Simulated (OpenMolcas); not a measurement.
# Tc³⁺ among point charges: CASSCF and CASPT2 levels and susceptibility

Aim: the splitting of the states of Tc³⁺ in the field of 5 point charges, its lowest levels with spin-orbit coupling and its magnetic susceptibility.

The numbers are computed with OpenMolcas 26.06 (state-averaged CASSCF and CASPT2, spin-orbit coupling by RASSI with atomic mean-field integrals), except any that are marked as measured or tabulated.

## 1. The system

* Species: Tc³⁺ (technetium, Z = 43, 40 electrons)
* Basis: ANO-RCC-VDZP [6s5p3d1f], 43 functions
* Scalar Hamiltonian: DKH2, point nucleus
* Inactive shells: 1s 2s 2p 3s 3p 3d 4s 4p
* Active space: 4 electrons in 5 orbitals (4d)
* Some configurations of this space: 4d⁴
* Orbitals: optimised for each spin and parity, averaged over all roots

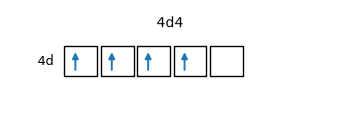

The shells outside the core, filled by Hund's rule for the drawing.

The ion sits among 5 point charges of -1.3 e arranged as a square pyramid (C4v), 2.16 Å from the ion, with the axial distance 2.268 Å.

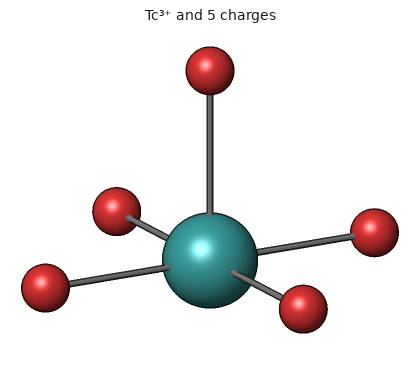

The ion and the point charges (red).

The work runs as a chain of OpenMolcas steps in one folder; each step below is one input file. Labels, J, g values, rates, χT and fits are worked out afterwards by a script from the matrices that RASSI stores.

## 2. GATEWAY and SEWARD: basis and integrals

The input, a.inp:

```
&GATEWAY
Coord
1

Tc 0.0 0.0 0.0
Basis=ANO-RCC-VDZP
Group=NoSym
NoMove
AngMom=0.0 0.0 0.0
AMFI
XField
5 Angstrom 0
2.160000 0.000000 0.000000 -1.300000
0.000000 2.160000 0.000000 -1.300000
-2.160000 0.000000 0.000000 -1.300000
0.000000 -2.160000 0.000000 -1.300000
0.000000 0.000000 2.268000 -1.300000
&SEWARD
```

Command:

```
OMP_NUM_THREADS=1 MOLCAS_MEM=1689 MOLCAS_PROJECT=a pymolcas a.inp > a.log
```

Log:

```text
Basis set label: TC.ANO-RCC...6S5P3D1F.

      Electronic valence basis set:
      ------------------
      Associated Effective Charge  43.000000 au
      Associated Actual Charge     43.000000 au
      Nuclear Model: Point charge

      Shell  nPrim  nBasis  Cartesian Spherical Contaminant
         s      21       6        X
         p      18       5        X
         d      13       3                 X
         f       6       1                 X
                  Relativistic Douglas-Kroll-Hess integrals:
                    - DKH order of Hamiltonian: 2
                    - DKH order of Properties : 0
                  Atomic mean-field integrals
```

## 3. Reference wave functions, quintets, 5 roots

The input, a.inp:

```
&RASSCF
FileOrb=start.orb
Symmetry=1
Spin=5
nActEl=4 0 0
Inactive=18
Ras2=5
CIRoot=5 5 1
SDav=5
CIMx=300
Iter=120 100
PrWF=0.3
OrbListing=Nothing
MaxOrb=0
>>> COPY $Project.JobIph JOB001
```

start.orb holds the contracted functions of the basis, ordered by shell, or the orbitals of the step before.

Log (excerpt; [...] marks lines left out):

```text
[...]
      Number of active orbitals                  5
[...]
      Spin quantum number                      2.0
[...]
      Active orbitals                            5
[...]
      Number of CSFs                             5
      Number of root(s) required                 5
[...]
      Convergence after  8 iterations
[...]
      Natural orbitals and occupation numbers for root  1
      sym 1:   1.000000   1.000000   1.000000   1.000000  -0.000000
      Natural orbitals and occupation numbers for root  2
      sym 1:  -0.000000   1.000000   1.000000   1.000000   1.000000
      Natural orbitals and occupation numbers for root  3
      sym 1:   1.000000   1.000000  -0.000000   1.000000   1.000000
::    RASSCF root number  1 Total energy:  -4285.47230148
::    RASSCF root number  2 Total energy:  -4285.45021400
::    RASSCF root number  3 Total energy:  -4285.42883361
::    RASSCF root number  4 Total energy:  -4285.42810646
::    RASSCF root number  5 Total energy:  -4285.42810646
```

## 4. CASSCF: triplets, 45 roots

The input, a.inp:

```
&RASSCF
FileOrb=start.orb
Symmetry=1
Spin=3
nActEl=4 0 0
Inactive=18
Ras2=5
CIRoot=45 45 1
SDav=45
CIMx=300
Iter=120 100
PrWF=0.3
OrbListing=Nothing
MaxOrb=0
>>> COPY $Project.JobIph JOB002
```

Log (excerpt; [...] marks lines left out):

```text
[...]
      Number of active orbitals                  5
[...]
      Spin quantum number                      1.0
[...]
      Active orbitals                            5
[...]
      Number of CSFs                            45
      Number of root(s) required                45
[...]
      Convergence after  7 iterations
[...]
      Natural orbitals and occupation numbers for root  1
      sym 1:   0.436055   1.549321   1.002901   0.971820   0.039903
      Natural orbitals and occupation numbers for root  2
      sym 1:   1.002901   1.549321   0.436055   0.971820   0.039903
      Natural orbitals and occupation numbers for root  3
      sym 1:   0.987862   0.987862   1.012137   0.971663   0.040475
::    RASSCF root number  1 Total energy:  -4285.38832536
::    RASSCF root number  2 Total energy:  -4285.38832536
::    RASSCF root number  3 Total energy:  -4285.38694558
[...]
::    RASSCF root number 27 Total energy:  -4285.33768793
::    RASSCF root number 28 Total energy:  -4285.32697743
::    RASSCF root number 29 Total energy:  -4285.32459332
::    RASSCF root number 30 Total energy:  -4285.32459332
```

## 5. CASSCF: singlets, 50 roots

The input, a.inp:

```
&RASSCF
FileOrb=start.orb
Symmetry=1
Spin=1
nActEl=4 0 0
Inactive=18
Ras2=5
CIRoot=50 50 1
SDav=50
CIMx=300
Iter=120 100
PrWF=0.3
OrbListing=Nothing
MaxOrb=0
>>> COPY $Project.JobIph JOB003
```

Log (excerpt; [...] marks lines left out):

```text
[...]
      Number of active orbitals                  5
[...]
      Spin quantum number                      0.0
[...]
      Active orbitals                            5
[...]
      Number of CSFs                            50
      Number of root(s) required                50
[...]
      Convergence after  6 iterations
[...]
      Natural orbitals and occupation numbers for root  1
      sym 1:   1.397473   0.631199   1.397473   0.106525   0.467329
      Natural orbitals and occupation numbers for root  2
      sym 1:   1.455230   0.979854   1.011275   0.047712   0.505929
      Natural orbitals and occupation numbers for root  3
      sym 1:   1.011275   0.979854   1.455230   0.047712   0.505929
::    RASSCF root number  1 Total energy:  -4285.35284282
::    RASSCF root number  2 Total energy:  -4285.35171069
::    RASSCF root number  3 Total energy:  -4285.35171069
[...]
::    RASSCF root number 27 Total energy:  -4285.28640005
::    RASSCF root number 28 Total energy:  -4285.28464389
::    RASSCF root number 29 Total energy:  -4285.28420733
::    RASSCF root number 30 Total energy:  -4285.28033236
```

## 6. State interaction with spin-orbit coupling

The input, a.inp:

```
&RASSI
NrOfJobIphs=3 5 45 50
1 2 3 4 5
1 2 3 4 5 6 7 8 9 10 11 12 13 14 15 16 17 18 19 20 21 22 23 24 25 26 27
28 29 30 31 32 33 34 35 36 37 38 39 40 41 42 43 44 45
1 2 3 4 5 6 7 8 9 10 11 12 13 14 15 16 17 18 19 20 21 22 23 24 25 26 27
28 29 30 31 32 33 34 35 36 37 38 39 40 41 42 43 44 45 46 47 48 49 50
IphNames
JOB001
JOB002
JOB003
EJob
SpinOrbit
DIPRint=1.0
SOCoupling=1000.0
Subsets=2
Property=9
'ANGMOM' 1 'ANGMOM' 2 'ANGMOM' 3 'MLTPL  1' 1 'MLTPL  1' 2 'MLTPL  1' 3
'AMFI' 1 'AMFI' 2 'AMFI' 3
SOProperty=3
'ANGMOM' 1 'ANGMOM' 2 'ANGMOM' 3
```

Log:

```text
SPIN-FREE ENERGIES:
  (Shifted by EMIN (a.u.) =      -4285.4723014752)

 SF State       Relative EMIN(au)   Rel lowest level(eV)    D:o, cm**(-1)      L_eff

     1             0.0000000000        0.0000000000              0.0000         2.0
     2             0.0220874724        0.6010307439           4847.6399         2.0
     3             0.0434678616        1.1828207705           9540.0929         2.0
     4             0.0441950158        1.2026076460           9699.6848         2.0
     5             0.0441950158        1.2026076460           9699.6848         2.0
     6             0.0839761111        2.2851063933          18430.6260         4.4
     7             0.0839761111        2.2851063933          18430.6260         4.4
     8             0.0853559000        2.3226523638          18733.4547         4.7
     9             0.0866283363        2.3572771198          19012.7222         4.5
    10             0.0936470527        2.5482661228          20553.1524         4.5
    11             0.0994647928        2.7065748939          21829.9987         4.1
    12             0.0994647928        2.7065748939          21829.9987         4.1
    13             0.1014913038        2.7617190676          22274.7665         3.0
    14             0.1033947966        2.8135157458          22692.5349         2.8
    15             0.1033947966        2.8135157458          22692.5349         2.8
    16             0.1062752286        2.8918962934          23324.7166         4.8
    17             0.1064896173        2.8977301074          23371.7695         4.0
    18             0.1090735376        2.9680421620          23938.8745         3.4
    19             0.1104336008        3.0050513668          24237.3738         4.3
    20             0.1104336008        3.0050513668          24237.3738         4.3
    21             0.1130216225        3.0754750242          24805.3789         3.0
    51             0.1194586534        3.2506355583          26218.1439         5.7
    23             0.1198131533        3.2602819919          26295.9477         3.8
    22             0.1198131533        3.2602819919          26295.9477         3.8
    52             0.1205907814        3.2814423305          26466.6173         5.7
    53             0.1205907814        3.2814423305          26466.6173         5.7
    24             0.1212179121        3.2985074265          26604.2566         4.0
    54             0.1224743987        3.3326981688          26880.0235         5.8
    25             0.1235097783        3.3608722831          27107.2631         3.9
    26             0.1235097783        3.3608722831          27107.2631         3.9
    27             0.1245781715        3.3899447438          27341.7483         3.4
    28             0.1293915972        3.5209247279          28398.1731         4.0
    55             0.1320264185        3.5926218688          28976.4495         3.6
    29             0.1325517413        3.6069166303          29091.7446         3.7
    31             0.1338603361        3.6425253097          29378.9479         3.9
    30             0.1338603361        3.6425253097          29378.9479         3.9
    32             0.1346135491        3.6630212782          29544.2591         4.2
    56             0.1354263410        3.6851384721          29722.6463         4.6
    57             0.1366193938        3.7176030941          29984.4911         4.6
    58             0.1366193938        3.7176030941          29984.4911         4.6
Eigenvalues of complex Hamiltonian:
   -----------------------------------
  (Shifted by EMIN (a.u.) =      -4285.4723014752)

 SO State       Relative EMIN(au)   Rel lowest level(eV)    D:o, cm**(-1)     J-value

     1            -0.0019089702        0.0000000000              0.0000         1.5
     2            -0.0018879871        0.0005709786              4.6053         1.5
     3            -0.0010244147        0.0240699802            194.1375         2.1
     4            -0.0010244147        0.0240699802            194.1375         2.1
     5            -0.0007211865        0.0323212403            260.6884         2.3
     6             0.0211158674        0.6265377485           5053.3677         2.2
     7             0.0213778822        0.6336675350           5110.8733         2.0
     8             0.0213778822        0.6336675350           5110.8733         2.0
     9             0.0221224236        0.6539275377           5274.2813         1.5
    10             0.0221452767        0.6545494020           5279.2970         1.5
    11             0.0374201234        1.0701991577           8631.7383         1.3
    12             0.0378934518        1.0830790792           8735.6219         1.1
    13             0.0378934518        1.0830790792           8735.6219         1.1
    14             0.0409081052        1.1651119764           9397.2618         1.6
    15             0.0409696834        1.1667876036           9410.7767         1.7
    16             0.0423455424        1.2042266366           9712.7428         2.5
    17             0.0423455424        1.2042266366           9712.7428         2.5
    18             0.0425466706        1.2096996134           9756.8854         2.8
    19             0.0458574397        1.2997902291          10483.5152         2.3
    20             0.0458574397        1.2997902291          10483.5152         2.3
    21             0.0464772690        1.3166566447          10619.5520         3.3
    22             0.0465255640        1.3179708187          10630.1515         3.3
    23             0.0468884174        1.3278445621          10709.7887         3.8
    24             0.0468884174        1.3278445621          10709.7887         3.8
    25             0.0470137123        1.3312540083          10737.2877         3.9
    26             0.0806093525        2.2454379519          18110.6785         3.3
    27             0.0821743391        2.2880234066          18454.1533         3.6
    28             0.0822950841        2.2913090440          18480.6538         3.1
    29             0.0822950841        2.2913090440          18480.6538         3.1
    30             0.0825690789        2.2987648229          18540.7887         3.9
    31             0.0829941177        2.3103307180          18634.0739         4.0
    32             0.0838349200        2.3332101146          18818.6087         4.6
    33             0.0838349200        2.3332101147          18818.6087         4.6
    34             0.0847621476        2.3584412625          19022.1116         4.8
    35             0.0856658398        2.3830319789          19220.4491         4.2
    36             0.0856658398        2.3830319790          19220.4491         4.2
    37             0.0866541053        2.4099240532          19437.3483         4.3
    38             0.0917276267        2.5479816044          20550.8576         3.2
    39             0.0917276267        2.5479816044          20550.8576         3.2
    40             0.0923336619        2.5644726625          20683.8669         3.3
    41             0.0947197974        2.6294027170          21207.5631         1.8
Weights of the five most important spin-orbit-free states for each spin-orbit state.

 SO State  Total energy (au)           Spin-free states, spin, and weights
 -------------------------------------------------------------------------------------------------------
    1        -0.001909       1 2.0  0.9474    2 2.0  0.0415   14 1.0  0.0030   15 1.0  0.0030    4 2.0  0.0012
    2        -0.001888       1 2.0  0.9483    2 2.0  0.0414   14 1.0  0.0029   15 1.0  0.0029    5 2.0  0.0011
    3        -0.001024       1 2.0  0.9794    2 2.0  0.0115    4 2.0  0.0029   15 1.0  0.0026   21 1.0  0.0012
    4        -0.001024       1 2.0  0.9794    2 2.0  0.0115    5 2.0  0.0029   14 1.0  0.0026   21 1.0  0.0012
    5        -0.000721       1 2.0  0.9915    5 2.0  0.0019    4 2.0  0.0019   21 1.0  0.0017   14 1.0  0.0009
    6         0.021116       2 2.0  0.9799    5 2.0  0.0064    4 2.0  0.0064   13 1.0  0.0035   23 1.0  0.0007
    7         0.021378       2 2.0  0.9696    1 2.0  0.0120    5 2.0  0.0054    4 2.0  0.0054   13 1.0  0.0026
    8         0.021378       2 2.0  0.9696    1 2.0  0.0120    4 2.0  0.0054    5 2.0  0.0054   13 1.0  0.0026
    9         0.022122       2 2.0  0.9423    1 2.0  0.0435    4 2.0  0.0025    5 2.0  0.0025   23 1.0  0.0019
   10         0.022145       2 2.0  0.9450    1 2.0  0.0428    4 2.0  0.0020    5 2.0  0.0020   23 1.0  0.0019
   11         0.037420       3 2.0  0.4721    4 2.0  0.2520    5 2.0  0.2520   18 1.0  0.0067    2 2.0  0.0062
   12         0.037893       3 2.0  0.4461    5 2.0  0.3087    4 2.0  0.2282   18 1.0  0.0056    2 2.0  0.0027
```

These steps took 20 s in all on 1 thread of Arm Neoverse V2, shared host.

States without spin-orbit coupling:

```csv
state,degeneracy,E (cm-1),free-ion L (%)
quintet,1,0,D (100)
quintet,1,4848,D (100)
quintet,1,9540,D (100)
quintet,2,9700,D (100)
triplet,2,18431,H (67)
triplet,1,18733,H (75)
triplet,1,19013,H (72)
triplet,1,20553,H (58)
triplet,2,21830,H (46)
triplet,1,22275,F (61)
triplet,2,22693,P (48)
triplet,1,23325,H (87)
triplet,1,23372,H (39)
triplet,1,23939,P (54)
triplet,2,24237,H (54)
triplet,1,24805,F (82)
singlet,1,26218,I (89)
triplet,2,26296,F (37)
singlet,2,26467,I (86)
triplet,1,26604,G (68)
singlet,1,26880,I (89)
triplet,2,27107,F (31)
triplet,1,27342,F (48)
triplet,1,28398,G (49)
```

With spin-orbit coupling:

```tsv
E (cm-1)	Degeneracy	2S+1	g
0.0	1	5	
4.6	1	5	
194.1	2	5	0.00 0.00 3.13
260.7	1	5	
5053	1	5	
5111	2	5	0.00 0.00 4.84
5274	1	5	
5279	1	5	
8632	1	5	
8736	2	5	0.00 0.00 4.37
9397	1	5	
9411	1	5	
9713	2	5	0.00 0.00 4.23
9757	1	5	
10484	2	5	0.00 0.00 9.97
10620	1	5	
10630	1	5	
10710	2	5	0.00 0.00 3.34
10737	1	5	
18111	1	3	
18454	1	3	
18481	2	3	0.00 0.00 1.59
18541	1	3	
18634	1	3
```

The table of states holds 24 of 76 computed; the rest, higher up, is left out. Principal g values are given for doublets only; a zero marks a field direction without first-order Zeeman splitting.

Powder χT (cm³ K/mol): 0.73 at 2 K, 1.15 at 5 K, 1.30 at 10 K, 1.40 at 20 K, 1.61 at 50 K, 1.91 at 100 K, 2.11 at 150 K, 2.23 at 200 K, 2.31 at 250 K, 2.37 at 300 K.

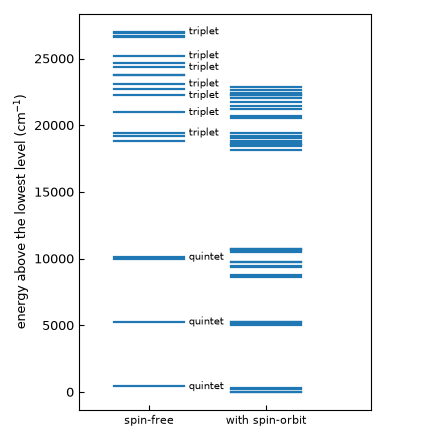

The states in the field without (left) and with (right) spin-orbit coupling.

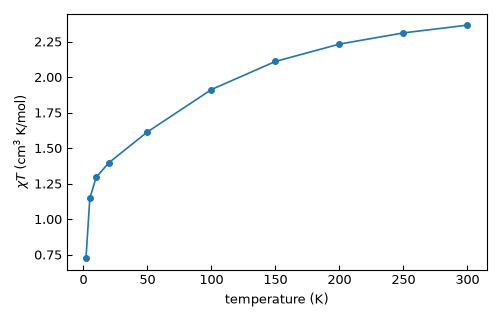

χT against temperature.

Orbitals of the lowest block (energies include the constant potential of the surroundings):

```csv
shell,space,energy (hartree),mean occupation,⟨r²⟩ (bohr²)
1s,inactive,-776.8996,2.000,0.00155
2s,inactive,-113.3413,2.000,0.0262
2p,inactive,-101.2087,6.000,0.0207
3s,inactive,-20.6168,2.000,0.195
3p,inactive,-16.5154,6.000,0.199
3d,inactive,-9.8588,10.000,0.189
4s,inactive,-2.8429,2.000,1.27
4p,inactive,-1.5985,6.000,1.54
4d,RAS2,,4.000,2.76
```

## 7. CASPT2: IPEA 0.25, imaginary shift 0.1 (closed shells correlated: 4s 4p)

The input, a.inp:

```
>>> COPY JOB001 $Project.JobIph
&CASPT2
Multistate=5 1 2 3 4 5
NoMult
Frozen=14
IPEA=0.25
Imaginary=0.1
MaxIter=60
WThr=0.0 0.3 0.05
PrWF=0.5
NoMix
>>> COPY JOB002 $Project.JobIph
&CASPT2
Multistate=45 1 2 3 4 5 6 7 8 9 10 11 12 13 14 15 16 17 18 19 20 21 22
23 24 25 26 27 28 29 30 31 32 33 34 35 36 37 38 39 40 41 42 43 44 45
NoMult
Frozen=14
IPEA=0.25
Imaginary=0.1
MaxIter=60
WThr=0.0 0.3 0.05
PrWF=0.5
NoMix
>>> COPY JOB003 $Project.JobIph
&CASPT2
Multistate=50 1 2 3 4 5 6 7 8 9 10 11 12 13 14 15 16 17 18 19 20 21 22
23 24 25 26 27 28 29 30 31 32 33 34 35 36 37 38 39 40 41 42 43 44 45 46
47 48 49 50
NoMult
Frozen=14
IPEA=0.25
Imaginary=0.1
MaxIter=60
WThr=0.0 0.3 0.05
PrWF=0.5
NoMix
```

Log (excerpt; [...] marks lines left out):

```text
[...]
      Active orbitals                            5
[...]
      E2 (Variational):          -0.2145987218
      Total energy:           -4285.6869001970
[...]
::    CASPT2 Root  1     Total energy:  -4285.68690020
::    CASPT2 Root  2     Total energy:  -4285.66375271
[...]
::    CASPT2 Root 27     Total energy:  -4285.51351844
::    CASPT2 Root 28     Total energy:  -4285.52001997
::    CASPT2 Root 29     Total energy:  -4285.51353181
::    CASPT2 Root 30     Total energy:  -4285.51293775
```

Time for this run: 8 s (1 thread of Arm Neoverse V2, shared host).

SS-CASPT2: lowest energy less the reference's lowest, -0.2146 hartree; reference weights 0.938 to 0.954.

Spin-free states:

| state | degeneracy | E (cm-1) | free-ion L (%) |
| --- | --- | --- | --- |
| quintet | 1 | 0 | D (100) |
| quintet | 1 | 5080 | D (100) |
| quintet | 1 | 9859 | D (100) |
| quintet | 2 | 9877 | D (100) |
| triplet | 1 | 17412 | H (75) |
| triplet | 2 | 17465 | H (67) |
| triplet | 1 | 17799 | H (72) |
| triplet | 1 | 18990 | H (58) |
| triplet | 1 | 19955 | F (61) |
| triplet | 2 | 20178 | H (46) |
| triplet | 2 | 20308 | P (48) |
| triplet | 1 | 21282 | H (39) |
| triplet | 1 | 22010 | P (54) |
| triplet | 1 | 22317 | F (82) |
| triplet | 1 | 22406 | H (87) |
| triplet | 2 | 22486 | H (54) |
| triplet | 2 | 24460 | F (37) |
| triplet | 1 | 24605 | G (68) |
| singlet | 1 | 24859 | I (89) |
| singlet | 2 | 24968 | I (86) |
| singlet | 1 | 25110 | I (89) |
| triplet | 2 | 25239 | F (31) |
| triplet | 1 | 25577 | F (48) |
| singlet | 1 | 25722 | G (48) |

With spin-orbit coupling:

```tsv
E (cm-1)	Degeneracy	2S+1	g
0	1	5	
6	1	5	
190	2	5	0.00 0.00 3.17
260	1	5	
5280	1	5	
5330	2	5	0.00 0.00 4.81
5490	1	5	
5490	1	5	
8840	1	5	
8950	2	5	0.00 0.00 4.41
9650	1	5	
9670	1	5	
9890	2	5	0.00 0.00 4.10
9920	1	5	
10640	2	5	0.00 0.00 9.96
10830	1	5	
10830	1	5	
10930	2	5	0.00 0.00 3.42
10970	1	5	
16950	1	3	
17310	2	3	0.00 0.00 1.72
17350	1	3	
17530	1	3	
17550	2	3	0.00 0.00 2.10
```

Powder χT (cm³ K/mol): 0.62 at 2 K, 1.10 at 5 K, 1.29 at 10 K, 1.41 at 20 K, 1.64 at 50 K, 1.94 at 100 K, 2.13 at 150 K, 2.25 at 200 K, 2.33 at 250 K, 2.38 at 300 K.

## 8. The methods side by side

A. CASSCF
B. SS-CASPT2, IPEA 0.25, imaginary shift 0.1 (closed shells correlated: 4s 4p)

| method | ground state | first state of that spin (cm-1) | first gap with spin-orbit (cm-1) | χT at 300 K |
| --- | --- | --- | --- | --- |
| A | quintet | quintet 4848 | 4.6 | 2.37 |
| B | quintet | quintet 5080 | 5.8 | 2.38 |

## 9. Summary of results

| quantity | value |
| --- | --- |
| method | SS-CASPT2, IPEA 0.25, imaginary shift 0.1 (closed shells correlated: 4s 4p) |
| spin-free ground state | quintet, 1-fold in its orbital part |
| first state of the same spin within the active space | quintet at 5080 cm⁻¹ |
| lowest level | 1-fold |
| next level | 5.8 cm⁻¹ |
| χT at 300 K | 2.38 cm³ K/mol |
| effective moment at 300 K | 4.37 μB |

Cost by method:

```csv
method,time of its own steps,time with the reference
A. CASSCF,20 s,20 s
"B. SS-CASPT2, IPEA 0.25, imaginary shift 0.1, +4s 4p",8 s,28 s
```

Times are of one thread on a shared host.

**Reading.** The spin-free ground state (quintet) comes to 100 % from free-ion D terms and keeps the highest spin of the shell. χT at 300 K is 2.38, against 3.01 cm³ K/mol for the spin alone, so spin-orbit coupling lowers it. An active space of the d shell alone favours high spin; real ions in strong fields can be low spin. The field of point charges can differ much from that of real complexes. With metal d orbitals alone active, the gaps between spin states are rough; where two lie within a few thousand cm-1, their order is open. Point charges carry no covalency, so the field is a model and not that of real ligands.
